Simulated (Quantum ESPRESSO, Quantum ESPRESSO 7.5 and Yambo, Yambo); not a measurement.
# MgSe (Fm-3m): G0W0 with Yambo, start to end

Aim: the G0W0 gap of MgSe (Fm-3m) on PBE, step by step.

Calculated with Quantum ESPRESSO 7.5 and Yambo 5.3.0; PBE and many-body steps on it, plane waves.

The database entry behind the starting cell differs from later determinations by our own check (0.1 to 0.3 % short, probably kX units), so it need not match the best structure at ambient conditions.

**1. The structure**

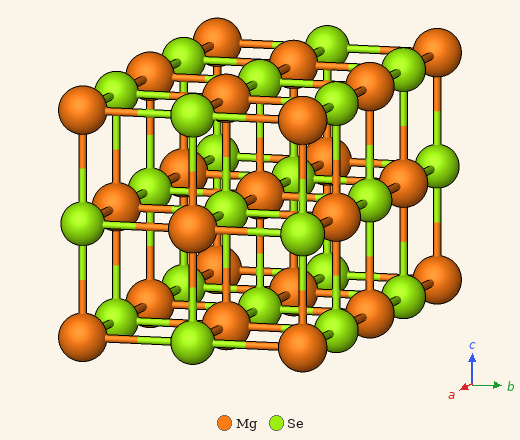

The starting structure, seen slightly off an axis (magnesium orange, selenium green). 2×1×1 cells are drawn. This picture shows the conventional cell, with its axes. Some periodic images of atoms are drawn too.

The cell and positions come from the Crystallography Open Database and are kept as given unless a step says otherwise.

**2. Ground state**

This step: Quantum ESPRESSO 7.5; DFT, PBE, plane waves, norm-conserving pseudopotentials.

The ground-state density comes first.

The input, pw.in:

```
&control
  calculation = 'scf'
  prefix = 'x'
  outdir = 'o'
  pseudo_dir = 'pseudo'
/
&system
  ibrav = 0
  nat = 2
  ntyp = 2
  ecutwfc = 78.0
  nbnd = 18
  force_symmorphic = .true.
/
&electrons
  conv_thr = 1e-10
  electron_maxstep = 80
  mixing_beta = 0.5
/
ATOMIC_SPECIES
  Mg 24.305 Mg.upf
  Se 78.971 Se.upf
CELL_PARAMETERS angstrom
  -0.0000000000 2.7255000000 2.7255000000
  2.7255000000 -0.0000000000 2.7255000000
  2.7255000000 2.7255000000 -0.0000000000
ATOMIC_POSITIONS crystal
  Mg 0.0000000000 0.0000000000 0.0000000000
  Se 0.5000000000 0.5000000000 0.5000000000
K_POINTS automatic
  6 6 6 0 0 0
```

Launch:

```sh
$ OMP_NUM_THREADS=1 mpirun -n 4 pw.x -nk 4 -in pw.in > pw.out
```

Log:

```text
Program PWSCF v.7.5 starts

     This program is part of the open-source Quantum ESPRESSO suite
     for quantum simulation of materials; please cite
         "P. Giannozzi et al., J. Phys.:Condens. Matter 21 395502 (2009);
         "P. Giannozzi et al., J. Phys.:Condens. Matter 29 465901 (2017);
         "P. Giannozzi et al., J. Chem. Phys. 152 154105 (2020);
     in publications or presentations arising from this work. More details at
     Message from routine setup:
     using ibrav=0 with symmetry is DISCOURAGED, use correct ibrav instead

     G-vector sticks info

     bravais-lattice index     =            0
     lattice parameter (alat)  =       7.2838  a.u.
     unit-cell volume          =     273.2531 (a.u.)^3
     number of atoms/cell      =            2
     number of atomic types    =            2
     number of electrons       =        26.00
     number of Kohn-Sham states=           18
     kinetic-energy cutoff     =      78.0000  Ry
     charge density cutoff     =     312.0000  Ry
     scf convergence threshold =      1.0E-10
     mixing beta               =       0.5000
     number of iterations used =            8  plain     mixing
     Exchange-correlation= PBE
                           (   1   4   3   4   0   0   0)

     celldm(1)=   7.283834  celldm(2)=   0.000000  celldm(3)=   0.000000
     celldm(4)=   0.000000  celldm(5)=   0.000000  celldm(6)=   0.000000

     crystal axes: (cart. coord. in units of alat)
               a(1) = (  -0.000000   0.707107   0.707107 )
               a(2) = (   0.707107  -0.000000   0.707107 )
               a(3) = (   0.707107   0.707107  -0.000000 )

     reciprocal axes: (cart. coord. in units 2 pi/alat)
               b(1) = ( -0.707107  0.707107  0.707107 )
               b(2) = (  0.707107 -0.707107  0.707107 )
               b(3) = (  0.707107  0.707107 -0.707107 )
     Pseudo is Norm-conserving, Zval = 10.0
     Generated using ONCVPSP code by D. R. Hamann
     Using radial grid of 1510 points,  4 beta functions with:
     Pseudo is Norm-conserving + core correction, Zval = 16.0
     Generated using ONCVPSP code by D. R. Hamann
     Using radial grid of 1214 points,  6 beta functions with:
     Mg               10.00    24.30500     Mg( 1.00)
     Se               16.00    78.97100     Se( 1.00)

     48 Sym. Ops., with inversion, found

   Cartesian axes

     site n.     atom                  positions (alat units)
         1        Mg     tau(   1) = (   0.0000000   0.0000000   0.0000000  )
         2        Se     tau(   2) = (   0.7071068   0.7071068   0.7071068  )

     number of k points=    16
                       cart. coord. in units 2pi/alat
        k(    1) = (   0.0000000   0.0000000   0.0000000), wk =   0.0092593
        k(    2) = (   0.1178511   0.1178511  -0.1178511), wk =   0.0740741
        k(    3) = (   0.2357023   0.2357023  -0.2357023), wk =   0.0740741
        k(    4) = (  -0.3535534  -0.3535534   0.3535534), wk =   0.0370370
        k(    5) = (   0.2357023   0.0000000  -0.0000000), wk =   0.0555556
        k(    6) = (   0.3535534   0.1178511  -0.1178511), wk =   0.2222222
        k(    7) = (  -0.2357023  -0.4714045   0.4714045), wk =   0.2222222
        k(    8) = (  -0.1178511  -0.3535534   0.3535534), wk =   0.2222222
        k(    9) = (   0.0000000  -0.2357023   0.2357023), wk =   0.1111111
        k(   10) = (   0.4714045   0.0000000  -0.0000000), wk =   0.0555556
     [... 4 further rows ...]
        k(   15) = (  -0.1178511  -0.3535534   0.5892557), wk =   0.2222222
        k(   16) = (  -0.7071068   0.2357023   0.0000000), wk =   0.1111111

     Dense  grid:    25509 G-vectors     FFT dimensions: (  45,  45,  45)

     Initial potential from superposition of free atoms

     starting charge      25.9991, renormalised to      26.0000
     Starting wfcs are   14 randomized atomic wfcs +    4 random wfcs

     per-process dynamical memory:    25.3 Mb

     Self-consistent Calculation

     iteration #  1     ecut=    78.00 Ry     beta= 0.50

     Threshold (ethr) on eigenvalues was too large:
     Diagonalizing with lowered threshold

     total energy              =    -361.43538491 Ry
     estimated scf accuracy    <       0.06600013 Ry

     iteration #  2     ecut=    78.00 Ry     beta= 0.50

     total energy              =    -361.44489552 Ry
     estimated scf accuracy    <       0.00332285 Ry

     iteration #  3     ecut=    78.00 Ry     beta= 0.50

     total energy              =    -361.44507107 Ry
     estimated scf accuracy    <       0.00058225 Ry

     iteration #  4     ecut=    78.00 Ry     beta= 0.50

     total energy              =    -361.44512340 Ry
     estimated scf accuracy    <       0.00001492 Ry

     iteration #  5     ecut=    78.00 Ry     beta= 0.50

     total energy              =    -361.44512649 Ry
     estimated scf accuracy    <       0.00000097 Ry

     iteration #  6     ecut=    78.00 Ry     beta= 0.50

     total energy              =    -361.44512669 Ry
     estimated scf accuracy    <       0.00000006 Ry

     iteration #  7     ecut=    78.00 Ry     beta= 0.50

     total energy              =    -361.44512670 Ry
     estimated scf accuracy    <          1.3E-09 Ry

     iteration #  8     ecut=    78.00 Ry     beta= 0.50

     total energy              =    -361.44512670 Ry
     estimated scf accuracy    <          3.7E-10 Ry

     iteration #  9     ecut=    78.00 Ry     beta= 0.50

     End of self-consistent calculation

          k = 0.0000 0.0000 0.0000 (  3143 PWs)   bands (ev):

   -67.3288 -38.2051 -38.2051 -38.1972 -38.1972 -38.1972 -34.0804 -34.0804
   -34.0804  -4.8695   8.0759   8.0759   8.0759  10.6721  15.5275  15.5275
    15.5275  18.1229

          k = 0.1179 0.1179-0.1179 (  3182 PWs)   bands (ev):

   -67.3288 -38.2052 -38.2052 -38.1973 -38.1972 -38.1972 -34.0814 -34.0805
   -34.0805  -4.6373   6.2489   7.9091   7.9091  11.9730  15.2328  15.6996
    15.6996  17.0202

          k = 0.2357 0.2357-0.2357 (  3173 PWs)   bands (ev):

   -67.3287 -38.2053 -38.2053 -38.1971 -38.1971 -38.1971 -34.0831 -34.0806
   -34.0806  -4.0866   4.0618   7.6233   7.6233  12.0956  14.6444  14.6444
    16.6734  18.0552

          k =-0.3536-0.3536 0.3536 (  3178 PWs)   bands (ev):

     [... further k-points ...]

     highest occupied, lowest unoccupied level (ev):     8.0759    9.8883

!    total energy              =    -361.44512670 Ry
     estimated scf accuracy    <          3.0E-11 Ry

     The total energy is the sum of the following terms:
     one-electron contribution =    -213.24024573 Ry
     hartree contribution      =     108.51227118 Ry
     xc contribution           =     -64.41104509 Ry
     ewald contribution        =    -192.30610706 Ry

     convergence has been achieved in   9 iterations

     XML data file, charge density, pseudopotentials, collected wavefunctions

=------------------------------------------------------------------------------=
   JOB DONE.
=------------------------------------------------------------------------------=
```

Elapsed: 4.8 s, on 4 MPI ranks of Arm Neoverse V2, shared host; peak memory 0.25 GiB; 19 s of CPU time.

This step gave:

```yaml
total_energy: -4917.7115 eV
gap: 1.812 eV
k_of_the_valence_top: 0, 0, 0
k_of_the_conduction_bottom: 0, -0.5, -0.5
least_direct_gap: 2.596 eV
```

The gap is indirect, with the least direct gap 0.78 eV higher.

**3. Bands along the symmetry lines**

Levels along a band path, at the cheap level, show where the edges lie and whether the meshes to come will hold them.

The input, pw.in:

```
&control
  calculation = 'bands'
  prefix = 'x'
  outdir = 'o'
  pseudo_dir = 'pseudo'
/
&system
  ibrav = 0
  nat = 2
  ntyp = 2
  ecutwfc = 78.0
  nbnd = 19
  force_symmorphic = .true.
/
&electrons
  conv_thr = 1e-9
  electron_maxstep = 80
  diago_full_acc = .true.
  diago_thr_init = 5e-6
/
ATOMIC_SPECIES
  Mg 24.305 Mg.upf
  Se 78.971 Se.upf
CELL_PARAMETERS angstrom
  -0.0000000000 2.7255000000 2.7255000000
  2.7255000000 -0.0000000000 2.7255000000
  2.7255000000 2.7255000000 -0.0000000000
ATOMIC_POSITIONS crystal
  Mg 0.0000000000 0.0000000000 0.0000000000
  Se 0.5000000000 0.5000000000 0.5000000000
K_POINTS crystal
  50
  0.00000000 0.00000000 0.00000000 1
  0.06250000 0.00000000 0.06250000 1
  0.12500000 0.00000000 0.12500000 1
  0.18750000 0.00000000 0.18750000 1
  0.25000000 0.00000000 0.25000000 1
  0.31250000 0.00000000 0.31250000 1
  0.37500000 0.00000000 0.37500000 1
  0.43750000 0.00000000 0.43750000 1
  0.50000000 0.00000000 0.50000000 1
  0.51562500 0.03125000 0.51562500 1
  0.53125000 0.06250000 0.53125000 1
  0.54687500 0.09375000 0.54687500 1
  0.56250000 0.12500000 0.56250000 1
  0.57812500 0.15625000 0.57812500 1
  0.59375000 0.18750000 0.59375000 1
  0.60937500 0.21875000 0.60937500 1
  0.62500000 0.25000000 0.62500000 1
  0.37500000 0.37500000 0.75000000 1
  0.32812500 0.32812500 0.65625000 1
  0.28125000 0.28125000 0.56250000 1
  0.23437500 0.23437500 0.46875000 1
  0.18750000 0.18750000 0.37500000 1
  0.14062500 0.14062500 0.28125000 1
  0.09375000 0.09375000 0.18750000 1
  0.04687500 0.04687500 0.09375000 1
  0.00000000 0.00000000 0.00000000 1
  0.06250000 0.06250000 0.06250000 1
  0.12500000 0.12500000 0.12500000 1
  0.18750000 0.18750000 0.18750000 1
  0.25000000 0.25000000 0.25000000 1
  0.31250000 0.31250000 0.31250000 1
  0.37500000 0.37500000 0.37500000 1
  0.43750000 0.43750000 0.43750000 1
  0.50000000 0.50000000 0.50000000 1
  0.50000000 0.46875000 0.53125000 1
  0.50000000 0.43750000 0.56250000 1
  0.50000000 0.40625000 0.59375000 1
  0.50000000 0.37500000 0.62500000 1
  0.50000000 0.34375000 0.65625000 1
  0.50000000 0.31250000 0.68750000 1
  0.50000000 0.28125000 0.71875000 1
  0.50000000 0.25000000 0.75000000 1
  0.50000000 0.21875000 0.71875000 1
  0.50000000 0.18750000 0.68750000 1
  0.50000000 0.15625000 0.65625000 1
  0.50000000 0.12500000 0.62500000 1
  0.50000000 0.09375000 0.59375000 1
  0.50000000 0.06250000 0.56250000 1
  0.50000000 0.03125000 0.53125000 1
  0.50000000 0.00000000 0.50000000 1
```

Log:

```text
[banner, memory and clock lines left out]
Program PWSCF v.7.5 starts

     Atomic positions and unit cell read from directory:
     o/x.save/

     Message from routine setup:
     using ibrav=0 with symmetry is DISCOURAGED, use correct ibrav instead

     G-vector sticks info

     bravais-lattice index     =            0
     lattice parameter (alat)  =       7.2838  a.u.
     unit-cell volume          =     273.2531 (a.u.)^3
     number of atoms/cell      =            2
     number of atomic types    =            2
     number of electrons       =        26.00
     number of Kohn-Sham states=           19
     kinetic-energy cutoff     =      78.0000  Ry
     charge density cutoff     =     312.0000  Ry
     Exchange-correlation= PBE
                           (   1   4   3   4   0   0   0)

     celldm(1)=   7.283834  celldm(2)=   0.000000  celldm(3)=   0.000000
     celldm(4)=   0.000000  celldm(5)=   0.000000  celldm(6)=   0.000000

     crystal axes: (cart. coord. in units of alat)
               a(1) = (  -0.000000   0.707107   0.707107 )
               a(2) = (   0.707107  -0.000000   0.707107 )
               a(3) = (   0.707107   0.707107  -0.000000 )

     reciprocal axes: (cart. coord. in units 2 pi/alat)
               b(1) = ( -0.707107  0.707107  0.707107 )
               b(2) = (  0.707107 -0.707107  0.707107 )
               b(3) = (  0.707107  0.707107 -0.707107 )
     Pseudo is Norm-conserving, Zval = 10.0
     Generated using ONCVPSP code by D. R. Hamann
     Using radial grid of 1510 points,  4 beta functions with:
     Pseudo is Norm-conserving + core correction, Zval = 16.0
     Generated using ONCVPSP code by D. R. Hamann
     Using radial grid of 1214 points,  6 beta functions with:
     Mg               10.00    24.30500     Mg( 1.00)
     Se               16.00    78.97100     Se( 1.00)

     48 Sym. Ops., with inversion, found

   Cartesian axes

     site n.     atom                  positions (alat units)
         1        Mg     tau(   1) = (   0.0000000   0.0000000   0.0000000  )
         2        Se     tau(   2) = (   0.7071068   0.7071068   0.7071068  )

     number of k points=    50
                       cart. coord. in units 2pi/alat
        k(    1) = (   0.0000000   0.0000000   0.0000000), wk =   0.0400000
        k(    2) = (   0.0000000   0.0883883   0.0000000), wk =   0.0400000
        k(    3) = (   0.0000000   0.1767767   0.0000000), wk =   0.0400000
[...]
[... 38 further rows ...]
        k(   49) = (   0.0441942   0.7071068   0.0000000), wk =   0.0400000
        k(   50) = (   0.0000000   0.7071068   0.0000000), wk =   0.0400000

     Dense  grid:    25509 G-vectors     FFT dimensions: (  45,  45,  45)

     The potential is recalculated from file :
     o/x.save/charge-density

     Starting wfcs are   14 randomized atomic wfcs +    5 random wfcs

     Band Structure Calculation

     End of band structure calculation

          k = 0.0000 0.0000 0.0000 (  3143 PWs)   bands (ev):

   -67.3288 -38.2050 -38.2050 -38.1971 -38.1971 -38.1971 -34.0804 -34.0804
   -34.0804  -4.8695   8.0759   8.0759   8.0759  10.6721  15.5275  15.5275
    15.5275  18.1229  18.1229

          k = 0.0000 0.0884 0.0000 (  3175 PWs)   bands (ev):

   -67.3288 -38.2051 -38.2050 -38.1972 -38.1972 -38.1972 -34.0806 -34.0805
[...]
15.7092  17.0554  18.1889

          k = 0.0000 0.1768 0.0000 (  3195 PWs)   bands (ev):

[...]
16.2062  16.2062  18.3851

          k =-0.0000 0.2652 0.0000 (  3187 PWs)   bands (ev):

[...]
k = 0.0000 0.4419-0.0000 (  3174 PWs)   bands (ev):

[...]
k =-0.0000 0.5303 0.0000 (  3194 PWs)   bands (ev):

[...]
k = 0.0000 0.6187-0.0000 (  3202 PWs)   bands (ev):

[...]
k = 0.4640 0.4640-0.0000 (  3198 PWs)   bands (ev):

[...]
k = 0.3315 0.3315-0.0000 (  3164 PWs)   bands (ev):

[...]
k = 0.3094 0.7071-0.0000 (  3178 PWs)   bands (ev):

[...]
k = 0.2210 0.7071-0.0000 (  3180 PWs)   bands (ev):

[...]
k = 0.1768 0.7071-0.0000 (  3184 PWs)   bands (ev):

[...]
k = 0.0442 0.7071 0.0000 (  3206 PWs)   bands (ev):

[...]
19.7273  20.2913  21.3052

          k = 0.0000 0.7071 0.0000 (  3218 PWs)   bands (ev):

   -67.3286 -38.2054 -38.2048 -38.1975 -38.1967 -38.1967 -34.0838 -34.0819
   -34.0819  -3.4288   3.8199   6.2940   6.2940   9.8883  12.0588  19.8189
    20.2765  20.2765  20.8269

     XML data file, pseudopotentials, collected wavefunctions
```

Wall time 3.9 s (4 MPI ranks); peak memory 0.22 GiB; 15 s of CPU time.

This step gave:

```
gap                        : 1.812 eV
k of the valence top       : 0, 0, 0
k of the conduction bottom : 0.5, 0, 0.5
least direct gap           : 2.596 eV
```

The gap is 1.812 eV, as in the run before at this level.

Electronic bands along the path, in eV, zero at the top of the highest filled band:

| point | band 10 | band 11 | band 12 | band 13 | band 14 | band 15 | band 16 | band 17 |
| --- | --- | --- | --- | --- | --- | --- | --- | --- |
| Γ | -12.95 | 0.00 | 0.00 | 0.00 | 2.60 | 7.45 | 7.45 | 7.45 |
| X | -11.50 | -4.26 | -1.78 | -1.78 | 1.81 | 3.98 | 11.74 | 12.20 |
| U | -11.51 | -3.77 | -3.33 | -1.43 | 3.05 | 6.30 | 8.97 | 9.86 |
| jump to K | -11.51 | -3.77 | -3.33 | -1.43 | 3.05 | 6.30 | 8.97 | 9.86 |
| Γ | -12.95 | 0.00 | 0.00 | 0.00 | 2.60 | 7.45 | 7.45 | 7.45 |
| L | -11.82 | -4.95 | -0.58 | -0.58 | 3.83 | 6.11 | 6.11 | 8.66 |
| W | -11.47 | -3.31 | -3.31 | -2.55 | 4.55 | 7.00 | 7.59 | 7.59 |
| X | -11.50 | -4.26 | -1.78 | -1.78 | 1.81 | 3.98 | 11.74 | 12.20 |

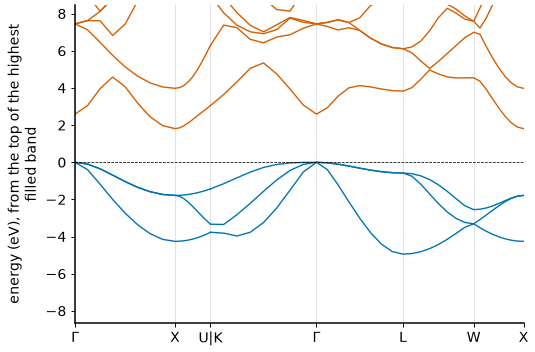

Electronic bands along the path; lines of filled and empty bands in two colours.

(Part 1 of 3 ends here.)

[Paths, hosts, dates, memory and timing lines, banners, echoed tables and standing remarks are left out of the program output.]

[Logs are printed without paths, hosts, clocks, repeated set-up lines and the standing remarks that a program may print on its own settings, such as how far it seeks lower states.]

[Runs of the session that timed out or met a known fault of the program may be left out.]

[Hosts, paths, dates, database ids (printed as entryN), source tags and the programs' standing remarks are cut or masked in the printed files.]
